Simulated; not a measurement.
# CrO2 (P4_2/mnm): relaxation for a chemical potential

Aim: the relaxed structure and energy per atom of CrO2 (P4_2/mnm), a reference for formation energies.

Program: an electronic-structure code. Level of theory: plane-wave PAW DFT, r2SCAN; relaxation of a reference phase for chemical potentials; PAW set soft_1. Results are calculated unless marked as measured.

**Measured values to reproduce.**

For CrO2, rutile (micro rod powder annealed at 395 C in sealed tube), “Spin-dependent Transport Properties of CrO2 Micro Rod” (2014, pmc:6223964) gives, by powder XRD, Rietveld refinement: lattice constant a (a = b, tetragonal cell) 4.423 Å; lattice constant c (c, tetragonal cell) 2.918 Å.

### 1. The starting structure

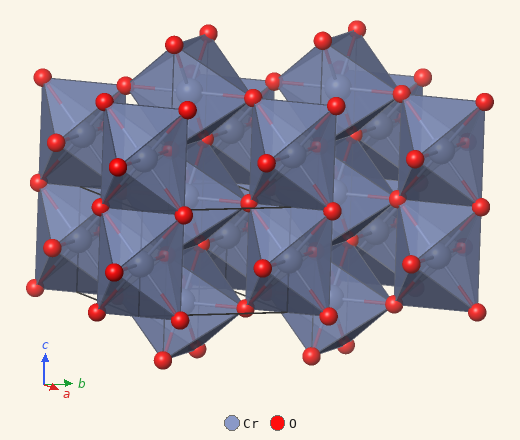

The starting structure, seen slightly off an axis (chromium light blue, oxygen red). 1×2×2 cells are drawn. Some periodic images of atoms are drawn too.

### 2. Reference phase

Lattice and positions are set free, within the symmetry that the program keeps.

Input file r2scan/input.yaml:

```yaml
crystal:
  lattice:
    - [4.4091918, 0.0, 0.0]
    - [0.0, 4.4091918, 0.0]
    - [0.0, 0.0, 2.9138885]
  atoms:
    - { symbol: Cr, position: [0.0, 0.0, 0.5], spin: 3.0 }
    - { symbol: Cr, position: [0.5, 0.5, 0.0], spin: 3.0 }
    - { symbol: O, position: [0.19725701, 0.19725701, 0.0] }
    - { symbol: O, position: [0.30274299, 0.69725701, 0.5] }
    - { symbol: O, position: [0.80274299, 0.80274299, 0.0] }
    - { symbol: O, position: [0.69725701, 0.30274299, 0.5] }
magnetization:
  spin_polarized: true
basis:
  ecutwfc: 500
  xc_grid: 2
hamiltonian:
  xc: r2scan
  pseudopotentials: { kind: paw, paw: { folder: soft_1 } }
kpoints:
  mp_grid: { grid: [9, 9, 13] }
scf:
  occupations: { method: fermi_dirac, width: 0.05 }
  max_iter: 150
output:
  forces: true
  stress: true
relax:
  f_tol: 0.01
  max_steps: 60
  cell: {}
checkpoint:
  write: "../r2scan.run"
  compress: false
  write_wavefunctions: false
  write_every: 100000
```

Command:

```bash
> dft run input.yaml --threads 4 --pin off --max-ram 6594MiB --backend cpu --events-out ev --progress --plain --runs-dir out
```

Numbers of over 12 decimals in the logs are rounded to 6 here.

The program printed:

```text
[... repeated set-up lines and file paths are left out, and long positions are rounded to six places ...]
Engine: dft, aarch64-unknown-linux-gnu
Pseudopotentials: kind: paw
Pseudopotential: Cr, paw, valence charge 14, recommended cutoff 500 eV (meta_gga), soft_1/Cr.paw
Pseudopotential: O, paw, valence charge 6, recommended cutoff 500 eV (meta_gga), soft_1/O.paw
Functional definition: r2SCAN
  parameter k0 = 0.174
  parameter k1 = 0.065
  parameter a1 = 4.9479
  exchange = r2scan_x(k0 = k0, k1 = k1, a1 = a1)
  correlation = r2scan_c
Crystal: 6 atoms, lattice volume = 56.649 Å³
Basis set: ecut = 500 eV, 1431 PW (Γ), exchange–correlation on 72×72×48 points (8 copies of the dense FFT grid, shifted against one another)
Bands: 35, of which v1, the nominal top of the filled ones, is band 26 counted from 1 (25 counted from 0)
Symmetry: 16 space group operations
Space group: P42/mnm (ITA 136), of the structure as read, at distance tolerance 3.8e-5 Å
Magnetic group: BNS 136.495 (UNI 1155), of the structure as read, at distance tolerance 3.8e-5 Å
k-points: 105 of 1053
Non-local potential: Cr, projectors of the file, l = 0: 3, l = 1: 2, l = 2: 3, l = 3: 1
Non-local potential: O, projectors of the file, l = 0: 2, l = 1: 2, l = 2: 1
PAW form: soft (Blöchl's): semilocal exchange-correlation on the pseudo side does not see the compensation charge
PAW frozen core: Cr, regenerated for the run's functional (the file was generated under x = pbe(κ = 0.804, μ = 0.219515), c = pbe(β = 0.066725))
PAW frozen core: O, regenerated for the run's functional (the file was generated under x = pbe(κ = 0.804, μ = 0.219515), c = pbe(β = 0.066725))
PAW one-centre angular grid: Cr, 590 points (default); XC on 160 Gauss nodes
PAW one-centre angular grid: O, 302 points (default); XC on 160 Gauss nodes
Initial density: superposition of atomic densities (chi_scale 0.1, normalization cell, long waves kept (reshape's long-wave potential 0.00 eV rms))
Starting moments: Σ|m| = 6 μB on 2 of 6 sites
Initial wavefunctions: pseudopotential atomic-orbital guess
Functional: x = r2scan, c = r2scan; τ floored in thin density (d = 2e-4 eV/Å³)
SCF iter   1: F=—  HF=-9041.279241 eV  |F-HF|=—  |Δ(HF+E_count)|=         —  Δρ=5.35e-2 (↑5.16e-2 ↓5.35e-2)  dr2=3.44e0  dr2_τ=1.51e-1  dr2_m=5.51e-1  M=4.000 μB ∫|m|=5.247 μB  β_m=0.90  ethr=3.10e-3  ⟨swp⟩=5.6  Hψ=24611  notcnv=0  defer=18
Mixer restart at iter 1: flushing history
preconditioner: auto → Kerker (q_TF=auto, 2.690 Å⁻¹)  [metal: Δε(μ)=0.008 eV  Ē_g=11.725 eV  σ=0.050 eV  W_gap=0.04  n_scr=18 (ndim 8)  ℏωp=29.6 eV  f_vac=0.000  D(μ)=1.71/eV (n_scr^D=10)]
spin=Collinear: Kerker preconditioning applied to the charge; magnetization (m = ρ↑ − ρ↓) channel mixes plain (no charge-response kernel on spin).
SCF iter   2: F=—  HF=-9042.140149 eV  |F-HF|=—  |Δ(HF+E_count)|=   8.61e-1  Δρ=2.86e-2 (↑2.86e-2 ↓2.68e-2)  dr2=1.29e0  dr2_τ=1.11e-2  dr2_m=2.69e-2  M=4.000 μB ∫|m|=5.247 μB  β_m=0.85  ethr=3.10e-3  ⟨swp⟩=2.5  Hψ=16170  notcnv=0  defer=209  κ⁻¹=1.0e0(r=1)
SCF iter   3: F=—  HF=-9042.315378 eV  |F-HF|=—  |Δ(HF+E_count)|=   1.75e-1  Δρ=1.55e-2 (↑1.52e-2 ↓1.55e-2)  dr2=2.87e-1  dr2_τ=5.79e-3  dr2_m=5.04e-3  M=4.000 μB ∫|m|=5.202 μB  β_m=1.00  ethr=2.48e-3  ⟨swp⟩=2.5  Hψ=12628  notcnv=0  defer=212  κ⁻¹=9.4e-2(r=2)
SCF iter   4: F=—  HF=-9042.428909 eV  |F-HF|=—  |Δ(HF+E_count)|=         —  Δρ=9.07e-3 (↑8.01e-3 ↓9.07e-3)  dr2=5.73e-2  dr2_τ=2.48e-3  dr2_m=1.95e-3  M=4.000 μB ∫|m|=5.091 μB  β_m=1.00  ethr=5.52e-4  ⟨swp⟩=2.4  Hψ=12272  notcnv=0  defer=209
Mixer restart at iter 4: flushing history
SCF iter   5: F=—  HF=-9042.434531 eV  |F-HF|=—  |Δ(HF+E_count)|=   5.62e-3  Δρ=6.14e-3 (↑6.00e-3 ↓6.14e-3)  dr2=3.51e-2  dr2_τ=1.15e-3  dr2_m=2.39e-4  M=4.000 μB ∫|m|=5.064 μB  β_m=1.00  ethr=1.10e-4  ⟨swp⟩=2.0  Hψ=9624  notcnv=0  defer=209  κ⁻¹=1.0e0(r=1)
SCF iter   6: F=—  HF=-9042.444427 eV  |F-HF|=—  |Δ(HF+E_count)|=   9.90e-3  Δρ=3.05e-3 (↑2.88e-3 ↓3.05e-3)  dr2=1.38e-2  dr2_τ=2.06e-4  dr2_m=8.08e-5  M=4.000 μB ∫|m|=5.043 μB  β_m=1.00  ethr=6.75e-5  ⟨swp⟩=2.0  Hψ=8960  notcnv=0  defer=210  κ⁻¹=4.4e-2(r=2)
SCF iter   7: F=—  HF=-9042.447099 eV  |F-HF|=—  |Δ(HF+E_count)|=   2.67e-3  Δρ=5.60e-4 (↑5.60e-4 ↓5.03e-4)  dr2=4.83e-4  dr2_τ=7.74e-6  dr2_m=1.23e-5  M=4.000 μB ∫|m|=5.062 μB  β_m=1.00  ethr=2.65e-5  ⟨swp⟩=2.0  Hψ=13255  notcnv=0  defer=210  κ⁻¹=3.2e-3(r=3)
SCF iter   8: F=—  HF=-9042.447532 eV  |F-HF|=—  |Δ(HF+E_count)|=   4.33e-4  Δρ=4.85e-4 (↑4.85e-4 ↓4.23e-4)  dr2=3.74e-4  dr2_τ=4.56e-6  dr2_m=2.87e-6  M=4.000 μB ∫|m|=5.064 μB  β_m=1.00  ethr=9.28e-7  ⟨swp⟩=1.4  Hψ=9446  notcnv=0  defer=210  κ⁻¹=1.3e-3(r=4)
SCF iter   9: F=—  HF=-9042.448269 eV  |F-HF|=—  |Δ(HF+E_count)|=   7.37e-4  Δρ=3.00e-4 (↑3.00e-4 ↓2.83e-4)  dr2=2.20e-4  dr2_τ=1.78e-6  dr2_m=9.00e-7  M=4.000 μB ∫|m|=5.064 μB  β_m=1.00  ethr=7.20e-7  ⟨swp⟩=2.5  Hψ=12539  notcnv=0  defer=210  κ⁻¹=8.1e-4(r=5)
SCF iter  10: F=—  HF=-9042.448296 eV  |F-HF|=—  |Δ(HF+E_count)|=   2.68e-5  Δρ=1.82e-4 (↑1.78e-4 ↓1.82e-4)  dr2=4.89e-5  dr2_τ=9.16e-7  dr2_m=3.39e-7  M=4.000 μB ∫|m|=5.062 μB  β_m=1.00  ethr=4.23e-7  ⟨swp⟩=2.0  Hψ=12772  notcnv=0  defer=210  κ⁻¹=8.1e-5(r=6)
SCF iter  11: F=—  HF=-9042.448377 eV  |F-HF|=—  |Δ(HF+E_count)|=   8.12e-5  Δρ=1.08e-4 (↑1.08e-4 ↓9.10e-5)  dr2=9.91e-6  dr2_τ=2.61e-7  dr2_m=6.96e-7  M=4.000 μB ∫|m|=5.062 μB  β_m=1.00  ethr=9.39e-8  ⟨swp⟩=2.0  Hψ=12592  notcnv=0  defer=210  κ⁻¹=1.7e-5(r=7)
SCF iter  12: F=—  HF=-9042.448449 eV  |F-HF|=—  |Δ(HF+E_count)|=   7.16e-5  Δρ=5.67e-5 (↑5.67e-5 ↓2.97e-5)  dr2=2.55e-6  dr2_τ=7.19e-8  dr2_m=2.00e-7  M=4.000 μB ∫|m|=5.062 μB  β_m=1.00  ethr=1.91e-8  ⟨swp⟩=2.0  Hψ=12834  notcnv=0  defer=210  κ⁻¹=6.0e-6(r=8)
SCF iter  13: F=—  HF=-9042.448454 eV  |F-HF|=—  |Δ(HF+E_count)|=   5.13e-6  Δρ=3.28e-5 (↑3.28e-5 ↓2.11e-5)  dr2=9.75e-7  dr2_τ=2.85e-8  dr2_m=7.18e-8  M=4.000 μB ∫|m|=5.061 μB  β_m=1.00  ethr=4.90e-9  ⟨swp⟩=2.0  Hψ=10412  notcnv=0  defer=210  κ⁻¹=2.2e-6(r=8)
SCF iter  14: F=—  HF=-9042.448455 eV  |F-HF|=—  |Δ(HF+E_count)|=   5.67e-7  Δρ=1.30e-5 (↑1.30e-5 ↓1.28e-5)  dr2=2.58e-7  dr2_τ=5.44e-9  dr2_m=2.11e-9  M=4.000 μB ∫|m|=5.061 μB  β_m=1.00  ethr=1.87e-9  ⟨swp⟩=2.0  Hψ=10709  notcnv=0  defer=210  κ⁻¹=2.6e-6(r=8)
SCF iter  15: F=-9042.448455 eV  HF=-9042.448455 eV  |F-HF|=3.59e-8  |Δ(HF+E_count)|=   3.32e-8  Δρ=8.64e-6 (↑8.64e-6 ↓4.79e-6)  dr2=3.96e-8  dr2_τ=1.38e-9  dr2_m=1.41e-8  M=4.000 μB ∫|m|=5.061 μB  ethr=1.92e-10  ⟨swp⟩=2.1  Hψ=25244  notcnv=0
SCF 1 converged in 15 iterations: F = -9042.448455 eV  dr2 = 3.96e-8
  greatest PAW one-centre occupation: 1.001 electrons in one spin orbital (limit 2), on the Cr atom at site 1 (counted from 0), in its partial waves of l = 0
relax step   1: F+E_penalty+E_count = -9042.44845464 eV  Δ(F+E_penalty+E_count) = +0.000e0 eV  max|allowed force component| = 7.534e-3 eV/Å  Δτ_max = 0.0000 Å  P = -0.552 GPa  Ω = 56.649 Å³  (15 SCF iters, dr2 threshold 1.00e-7 eV, accepted)
[... the SCF cycles and remarks between the steps are left out from here to the last step ...]
relax step   2: F+E_penalty+E_count = -9042.44873484 eV  Δ(F+E_penalty+E_count) = -2.802e-4 eV  max|allowed force component| = 3.669e-4 eV/Å  Δτ_max = 0.0004 Å  P = -0.226 GPa  Ω = 56.576 Å³  energy of the carried Pulay correction = +8.688e-5 eV  (8 SCF iters, dr2 threshold 6.00e-7 eV, accepted)
relax step   3: F+E_penalty+E_count = -9042.44883008 eV  Δ(F+E_penalty+E_count) = -9.524e-5 eV  max|allowed force component| = 7.140e-4 eV/Å  Δτ_max = 0.0000 Å  P = -0.001 GPa  Ω = 56.526 Å³  energy of the carried Pulay correction = +1.467e-4 eV  (8 SCF iters, dr2 threshold 1.37e-7 eV, accepted)
Initial wavefunctions: pseudopotential atomic-orbital guess (no wavefunctions were taken with the density)
iter 1 solved again at ethr=4.75e-8 eV; its pass at ethr=3.10e-3 eV (dr2=2.47e-5 eV) is discarded
SCF iter   1: F=—  HF=-9042.448689 eV  |F-HF|=—  |Δ(HF+E_count)|=         —  Δρ=9.76e-6 (↑9.76e-6 ↓8.57e-6)  dr2=4.50e-8  dr2_τ=6.46e-9  dr2_m=2.72e-9  M=4.000 μB ∫|m|=5.052 μB  β_m=1.00  ethr=4.75e-8  ⟨swp⟩=3.6  Hψ=45970  notcnv=0
SCF iter   2: F=—  HF=-9042.448690 eV  |F-HF|=—  |Δ(HF+E_count)|=   4.17e-7  Δρ=3.83e-6 (↑3.29e-6 ↓3.83e-6)  dr2=1.01e-8  dr2_τ=1.82e-9  dr2_m=3.65e-10  M=4.000 μB ∫|m|=5.052 μB  β_m=1.00  ethr=8.66e-11  ⟨swp⟩=3.1  Hψ=14189  notcnv=0  κ⁻¹=1.0e0(r=1)
SCF iter   3: F=—  HF=-9042.448690 eV  |F-HF|=—  |Δ(HF+E_count)|=   3.92e-9  Δρ=2.48e-6 (↑2.32e-6 ↓2.48e-6)  dr2=2.39e-9  dr2_τ=3.92e-10  dr2_m=2.31e-10  M=4.000 μB ∫|m|=5.052 μB  β_m=1.00  ethr=1.94e-11  ⟨swp⟩=1.5  Hψ=7729  notcnv=0  κ⁻¹=7.8e-2(r=2)
SCF iter   4: F=—  HF=-9042.448690 eV  |F-HF|=—  |Δ(HF+E_count)|=   8.65e-9  Δρ=1.58e-6 (↑1.58e-6 ↓1.44e-6)  dr2=8.54e-10  dr2_τ=1.76e-10  dr2_m=4.49e-11  M=4.000 μB ∫|m|=5.052 μB  β_m=1.00  ethr=4.60e-12  ⟨swp⟩=2.0  Hψ=10015  notcnv=0  κ⁻¹=6.3e-3(r=3)
SCF iter   5: F=—  HF=-9042.448690 eV  |F-HF|=—  |Δ(HF+E_count)|=   8.41e-9  Δρ=9.55e-7 (↑9.55e-7 ↓8.95e-7)  dr2=3.84e-10  dr2_τ=6.44e-11  dr2_m=5.69e-12  M=4.000 μB ∫|m|=5.052 μB  β_m=1.00  ethr=1.64e-12  ⟨swp⟩=2.0  Hψ=12615  notcnv=0  κ⁻¹=6.3e-4(r=4)
SCF iter   6: F=—  HF=-9042.448690 eV  |F-HF|=—  |Δ(HF+E_count)|=   8.79e-9  Δρ=3.79e-7 (↑3.79e-7 ↓3.27e-7)  dr2=1.94e-10  dr2_τ=6.43e-12  dr2_m=1.61e-12  M=4.000 μB ∫|m|=5.052 μB  β_m=1.00  ethr=1.00e-12  ⟨swp⟩=2.0  Hψ=12880  notcnv=0  κ⁻¹=1.3e-4(r=5)
SCF iter   7: F=—  HF=-9042.448690 eV  |F-HF|=—  |Δ(HF+E_count)|=   2.62e-9  Δρ=2.24e-7 (↑2.24e-7 ↓1.79e-7)  dr2=6.14e-11  dr2_τ=1.54e-12  dr2_m=2.64e-12  M=4.000 μB ∫|m|=5.052 μB  β_m=1.00  ethr=1.00e-12  ⟨swp⟩=2.0  Hψ=12363  notcnv=0  κ⁻¹=5.1e-5(r=6)
SCF iter   8: F=—  HF=-9042.448690 eV  |F-HF|=—  |Δ(HF+E_count)|=   1.17e-9  Δρ=7.43e-8 (↑7.43e-8 ↓5.08e-8)  dr2=6.32e-12  dr2_τ=1.19e-13  dr2_m=1.79e-13  M=4.000 μB ∫|m|=5.052 μB  β_m=1.00  ethr=1.00e-12  ⟨swp⟩=2.1  Hψ=12150  notcnv=0  κ⁻¹=8.9e-6(r=7)
SCF iter   9: F=—  HF=-9042.448690 eV  |F-HF|=—  |Δ(HF+E_count)|=  4.37e-11  Δρ=2.28e-8 (↑2.28e-8 ↓1.92e-8)  dr2=4.92e-13  dr2_τ=1.23e-14  dr2_m=7.97e-15  M=4.000 μB ∫|m|=5.052 μB  β_m=1.00  ethr=1.00e-12  ⟨swp⟩=1.0  Hψ=7350  notcnv=0  κ⁻¹=4.1e-6(r=8)
SCF iter  10: F=-9042.448690 eV  HF=-9042.448690 eV  |F-HF|=1.27e-11  |Δ(HF+E_count)|=  1.46e-11  Δρ=1.07e-7 (↑1.07e-7 ↓6.74e-8)  dr2=1.79e-11  dr2_τ=1.72e-13  dr2_m=2.32e-13  M=4.000 μB ∫|m|=5.052 μB  ethr=1.00e-12  ⟨swp⟩=2.0  Hψ=18215  notcnv=0
SCF 4 converged in 10 iterations: F = -9042.448690 eV  dr2 = 1.79e-11
relax step   4: F+E_penalty+E_count = -9042.44868971 eV  Δ(F+E_penalty+E_count) = +1.404e-4 eV  max|allowed force component| = 7.190e-4 eV/Å  Δτ_max = 0.0000 Å  P = -0.000 GPa  Ω = 56.526 Å³  stress off target by 2.23e-3 GPa  SCF on the basis re-selected at this cell (its energy is not comparable with the rows above)  (10 SCF iters)
basis re-selected at this cell: Δ(F+E_penalty+E_count) = +1.404e-4 eV, ΔP = +0.001 GPa vs the last step (what re-selecting the basis moved, of the pressure what is left beyond the Pulay correction that the steps carried, after the strain that the cell walked [...]
an SCF from antiferromagnetic starting moments (-3.00, 3.00, 0.00, 0.00, 0.00, 0.00 Bohr magnetons, atom by atom) was not made, so that it is not known whether that order lies lower: the deck asks for what bars it, or types moments that do [...]
SCF converged after 10 iterations
Stability not checked: this state was not tested for a lower state beside it, because the mixer in use, unlike msr1, does not test its closes by its own steps (another_mixer; see scf.mixing.algorithm and scf.lower_state_search)
Magnetization: 4.0000 μB (28.0000 up, 24.0000 down)
Absolute magnetization: 5.0521 μB (∫|ρ↑−ρ↓|, with the PAW one-centre terms)
Spin contamination: 0.2062 ħ² per cell (⟨S²⟩ above its minimum at these occupations)
Per-site moments (μB) at R_I (Å): [(1.833816, 0.778093), (1.833816, 0.778093), (-0.113232, 0.778093), [... 3 left out ...]
Free energy (F): -9042.448690 eV
Harris-Foulkes:  -9042.448690 eV  (|F-HF|=1.27e-11)
Internal energy: -9042.441035 eV  (E = F + TS)
E sigma→0 (E₀):  -9042.444862 eV
Entropy (-TS):   -0.007655 eV (-1.276 meV/atom)
Fermi energy:    10.429909 eV
--- Per-component energies (eV) ---
  E_band       = -556.870415
  E_kinetic    = 1273.662544
  E_local      = -4229.827975  (includes V_loc(G=0)·N_el)
  E_nonlocal   = 292.153191
  E_hartree    = 1762.381332
  E_xc         = -506.313662
  E_vxc        = -733.992978  (∫ρ·V_xc dr)
  E_paw        = -3110.310117  (= ΣΔE_a)
  E_vpaw       = -731.392806  (= ΣTr[D̂ρ^β])
  E_aug_tail   = 0.001901  (compensation charges beyond the density's cutoff)
  E_vtau       = 47.763230  (kinetic-family band-sum trace: ∫τ·v_τ [+ j·A + Jᵃ·Aᵃ] dr)
  E_ewald      = -4523.515831
  E_core_change = -0.672418  (= ΣΔE_core)
  E_smearing   = -0.007655  (= −TS)
  E_closure    = 0.000000  (closes the sum)
  Σ components = -9042.448690   (vs F -9042.448690, Δ=0.00e0)
--- Forces (eV/Å), atoms counted from 1 ---
  atom   1  Cr     0.00000000    -0.00000000     0.00000000
  atom   2  Cr     0.00000000     0.00000000     0.00000000
  atom   3  O      0.00071899     0.00071899     0.00000000
  atom   4  O     -0.00071899     0.00071899    -0.00000000
  atom   5  O     -0.00071899    -0.00071899    -0.00000000
  atom   6  O      0.00071899    -0.00071899     0.00000000
  max |Σ_I F_I| component: 3.47e-18 eV/Å
--- Stress (GPa, compression-positive) ---
       -0.001825      -0.000000       0.000000
       -0.000000      -0.001825       0.000000
        0.000000       0.000000       0.002233
  P = ⅓ Tr σ = -0.0005 GPa (-0.005 kbar)
--- Relaxed structure (3 steps of the walk, 3 accepted, 1 SCFs on fresh bases) ---
  F+E_penalty+E_count = -9042.44868971 eV   max|allowed force component| = 7.190e-4 eV/Å   (the final SCF, on the basis selected at the relaxed cell)
  cell:  # Å, volume = 56.5260 Å³
    - [4.404934, 0, 0]
    - [0, 4.404934, 0]
    - [0, 0, 2.913193]
  atoms:
    - { symbol: Cr, position: [0, 0, 0.500000] }
    - { symbol: Cr, position: [0.5, 0.5, 0] }
    - { symbol: O, position: [0.197202, 0.197202, 0] }
    - { symbol: O, position: [0.302798, 0.697202, 0.500000] }
    - { symbol: O, position: [0.802798, 0.802798, 0] }
    - { symbol: O, position: [0.697202, 0.302798, 0.500000] }
```

Run time: 2.1 min. Hardware: 4 threads of Arm Neoverse N1, shared host; peak memory 0.76 GiB; 8 min of CPU time.

Little changed from the start: no atom moved by 0.005 Å and no cell edge by 0.1 %.

Numbers from this step:

| Property | Result |
| --- | --- |
| total moment | 4.000 μB |
| integral of the absolute spin density | 5.052 μB |
| site moments | 1.834, 1.834, -0.1132, -0.1132, -0.1132, -0.1132 μB |
| spin contamination | 0.2062 |
| energy per atom on the program's zero | -1507.0741 eV |

Site moment by atom:

| atom | site moment (μB) |
| --- | --- |
| Cr1 | 1.83 |
| Cr2 | 1.83 |
| O3 | -0.11 |
| O4 | -0.11 |
| O5 | -0.11 |
| O6 | -0.11 |

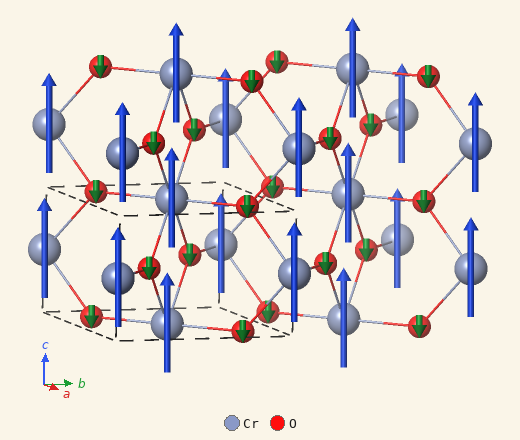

Site moment as arrows, the longest 1.83 μB. Up and down stand for the sign. Arrows give size and sign along the axis of quantisation, drawn up and down the page. Each arrow also spans its atom, so small moments look longer than they are. The two directions have two colours. 1×2×2 cells are drawn. Some periodic images of atoms are drawn too.

### 3. Outcome

* formation energy from Cr (bcc, antiferromagnetic) and O (O2 molecule): -2.181 eV/atom
* volume per atom, start and end: 9.44 and 9.42 Å³
* cell vectors at the end, lengths: 4.405, 4.405, 2.913 Å
* total moment per atom: 0.67 μB

**Reading.** The energy per atom is on the program's own zero and has a meaning only in differences between runs alike. One magnetic start was tried, so a lower magnetic order may exist.

Computed beside measured:

| quantity | measured | r2SCAN |
| --- | --- | --- |
| lattice constant a (Å) | 4.423 | 4.405 (-0.4 %) |
| lattice constant c (Å) | 2.918 | 2.913 (-0.2 %) |

Measured values from pmc:6223964 (2014).

Verdict: The lattice constant a is off by -0.4 %. The lattice constant c is off by -0.2 %. The magnetic state of these runs (an ordered one) need not be that of the sample, so the match is not graded. Zero-point motion and thermal expansion are not in the computed lattice constants.

[Logs are printed without paths, hosts, clocks, repeated set-up lines and the standing remarks that a program may print on its own settings, such as how far it seeks lower states.]

[Elemental Th, Pa, Ac and Ra were run at their measured lattice, without relaxation.]

[Hosts, paths, dates, database ids (printed as entryN), source tags and the programs' standing remarks are cut or masked in the printed files.]
